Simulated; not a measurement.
# H2O (singlet): from a generated start to a stationary point

Aim: relax a generated start of H2O (singlet) and see which bonds hold.

Method: RKS PBE0/def2-SVP; program: unnamed code, Gaussian basis.

## 1. The system as given

3 atoms, charge 0, spin multiplicity 1.

Atoms are counted from 1 here; the program's logs count them from 0.

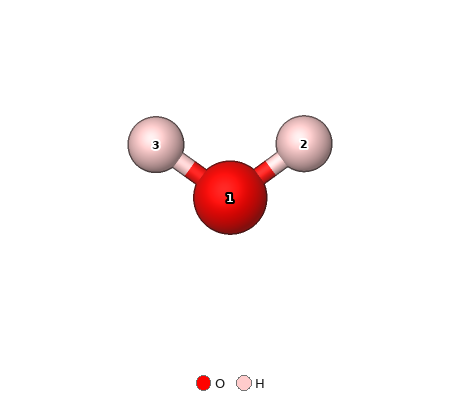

Start geometry, drawn with oxygen red, hydrogen pink; atoms are numbered from 1 in the order of the file.

As a file:

```mol
H2O
  3D, bonds by distance, orders not assigned

  3  2  0  0  0  0  0  0  0  0999 V2000
    1.6413   -1.8363    0.6847 O   0  0
    1.1160   -2.6117    0.9035 H   0  0
    2.0708   -1.5254    1.4870 H   0  0
  1  2  8  0
  1  3  8  0
M  END
```

The start is a generated structure. Sticks and bond lists go by distance. 

## 2. Relaxation

in.yaml reads:

```yaml
crystal:
  periodic: [false, false, false]
  atoms:
    - {symbol: O, position_ang: [1.641260, -1.836350, 0.684680]}
    - {symbol: H, position_ang: [1.116010, -2.611660, 0.903490]}
    - {symbol: H, position_ang: [2.070810, -1.525420, 1.487030]}
basis:
  gaussian: {orbitals: def2-SVP}
hamiltonian: {xc: pbe0}
relax: {f_tol: 0.01, max_steps: 150}
```

Launch:

```
$ dft run in.yaml --threads 1 --pin off --events-out ev --progress --plain --max-ram 15360MiB --backend cuda --devices 0, --max-vram 18GiB
```

What it wrote:

```text
Functional definition: PBE0
  name "PBE0"
  cite "Adamo & Barone, J. Chem. Phys. 110, 6158 (1999) doi:10.1063/1.478522"
  cite "Perdew, Burke & Ernzerhof, Phys. Rev. Lett. 77, 3865 (1996) doi:10.1103/PhysRevLett.77.3865"
  parent pbe
  parameter a = 0.25
  parameter kappa = 0.804
  parameter beta = 0.06672455060314922
  exchange = (1 - a)*pbe_x(kappa = kappa, mu = beta*pi^2/3) + a*exact_x
  correlation = pbe_c(beta = beta)
249 factors; integrals over basis functions are off by at most 3.7e-4 eV
mean field evaluation 1: about -2072.2843 eV, gradient 4.4e1 eV
mean field evaluation 2: about -2070.0679 eV, gradient 5.7e1 eV
mean field evaluation 4: about -2075.5682 eV, gradient 1.4e-1 eV
mean field evaluation 8: about -2075.5677 eV, gradient 9.3e-5 eV
mean field -2075.56774085 eV, -76.2757076060 hartree, gradient 1.5e-5 eV, S^2 0.000000; 0 other end points of the search recorded, 0 dependent functions left out
the calculation of the forces begins
reference -2075.56775206 eV, -76.2757080180 hartree; 5, 5 occupied and 19, 19 virtual orbitals, 249 factors
relax step   1: F+E_penalty+E_count = -2075.56774085 eV  Δ(F+E_penalty+E_count) = +0.000e0 eV  max|allowed force component| = 4.790e-1 eV/Å  Δτ_max = 0.0000 Å  (20 SCF iters, accepted)
these checks for a lower state are left out or cut short: starts, cluster_reference, orbital_swaps, neighbouring_geometries, increment
249 factors; integrals over basis functions are off by at most 4.5e-4 eV
mean field evaluation 16: about -2075.5791 eV, gradient 8.0e-6 eV
mean field -2075.57914877 eV, -76.2761268391 hartree, gradient 1.7e-5 eV, S^2 0.000000; 0 other end points of the search recorded, 0 dependent functions left out
the calculation of the forces begins
reference -2075.57915997 eV, -76.2761272508 hartree; 5, 5 occupied and 19, 19 virtual orbitals, 249 factors
relax step   2: F+E_penalty+E_count = -2075.57914877 eV  Δ(F+E_penalty+E_count) = -1.141e-2 eV  max|allowed force component| = 3.588e-1 eV/Å  Δτ_max = 0.0127 Å  (20 SCF iters, accepted)
these checks for a lower state are left out or cut short: starts, cluster_reference, orbital_swaps, neighbouring_geometries, increment
249 factors; integrals over basis functions are off by at most 5.7e-4 eV
mean field -2075.58496971 eV, -76.2763407548 hartree, gradient 1.8e-5 eV, S^2 0.000000; 0 other end points of the search recorded, 0 dependent functions left out
the calculation of the forces begins
reference -2075.58498098 eV, -76.2763411691 hartree; 5, 5 occupied and 19, 19 virtual orbitals, 249 factors
relax step   3: F+E_penalty+E_count = -2075.58496971 eV  Δ(F+E_penalty+E_count) = -5.821e-3 eV  max|allowed force component| = 3.990e-2 eV/Å  Δτ_max = 0.0160 Å  (20 SCF iters, accepted)
these checks for a lower state are left out or cut short: starts, cluster_reference, orbital_swaps, neighbouring_geometries, increment
249 factors; integrals over basis functions are off by at most 5.6e-4 eV
mean field -2075.58499148 eV, -76.2763415548 hartree, gradient 1.8e-5 eV, S^2 0.000000; 0 other end points of the search recorded, 0 dependent functions left out
the calculation of the forces begins
reference -2075.58500274 eV, -76.2763419686 hartree; 5, 5 occupied and 19, 19 virtual orbitals, 249 factors
relax step   4: F+E_penalty+E_count = -2075.58499148 eV  Δ(F+E_penalty+E_count) = -2.177e-5 eV  max|allowed force component| = 6.132e-3 eV/Å  Δτ_max = 0.0008 Å  (16 SCF iters, accepted)
249 factors; integrals over basis functions are off by at most 5.6e-4 eV
mean field evaluation 32: about -2072.3204 eV, gradient 4.4e1 eV
mean field -2075.58499148 eV, -76.2763415548 hartree, gradient 1.8e-5 eV, S^2 0.000000; 1 other end points of the search recorded, 0 dependent functions left out
the calculation of the forces begins
reference -2075.58500274 eV, -76.2763419686 hartree; 5, 5 occupied and 19, 19 virtual orbitals, 249 factors
Total energy: -2075.58500274 eV, -76.2763419686 hartree
Atom 0 at     1.643272    -1.826624     0.663325 Å, force     0.000520     0.002715    -0.006132 eV/Å
Atom 1 at     1.130728    -2.598636     0.923783 Å, force    -0.003307    -0.004814     0.001171 eV/Å
Atom 2 at     2.054080    -1.548170     1.488092 Å, force     0.002788     0.002099     0.004961 eV/Å
Dipole moment:    -0.035954    -0.174424     0.383520 e Å
```

Run time: 1.6 s. Hardware: 1 × NVIDIA H100 80GB HBM3 with 1 thread of AMD EPYC 7R13 (Zen 3), shared host; peak host memory 0.78 GiB.

Step by step:

```
step  energy from step 1 (eV)  largest force component (eV/Å)
   1                   0.0000                          0.4790
   2                  -0.0114                          0.3588
   3                  -0.0172                          0.0399
   4                  -0.0173                          0.0061
```

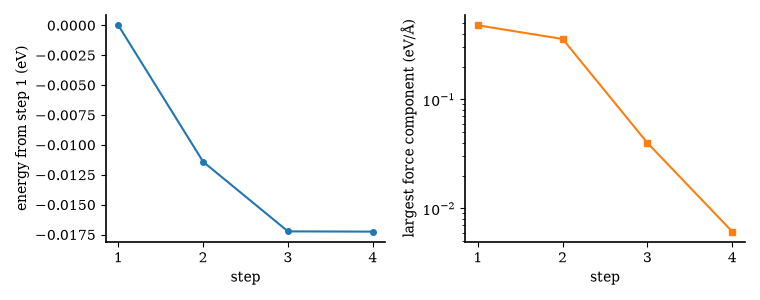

Energy and largest force along the relaxation.

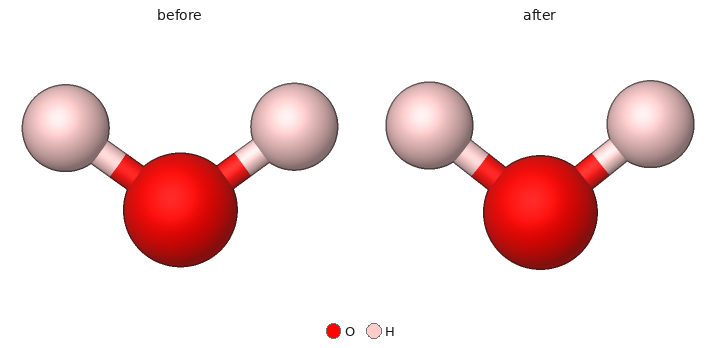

The geometry before (left) and after (right).

Bonds that changed most:

```
 bond  before (Å)  after (Å)  change (Å)
O1–H2       0.962      0.963      +0.001
O1–H3       0.962      0.963      +0.001
```

Mulliken charges at the end point, from the report:

```
atom  value (e)
  O1      -0.31
  H2       0.15
  H3       0.15
```

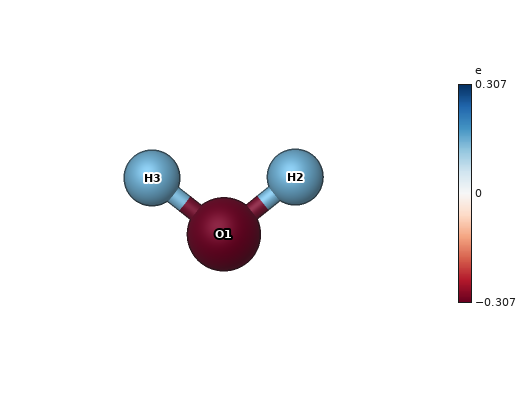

Mulliken charges at the end point, from the report, as colours on the atoms.

At the end: Bond lengths: O1–H2 0.963 Å, O1–H3 0.963 Å. Angles: H2–O1–H3 103.1°.

## 3. Outcome

| quantity | value |
| --- | --- |
| steps | 4 |
| energy gained | 0.017 eV |
| shift from the start (rms) | 0.027 Å |
| total energy | -2075.5850 eV |
| dipole moment | 2.03 D |

**Reading.** The bonds of the start are those of the end. No vibrations were run, so this is a stationary point, not a proven minimum, and this spin need not be the ground state's.
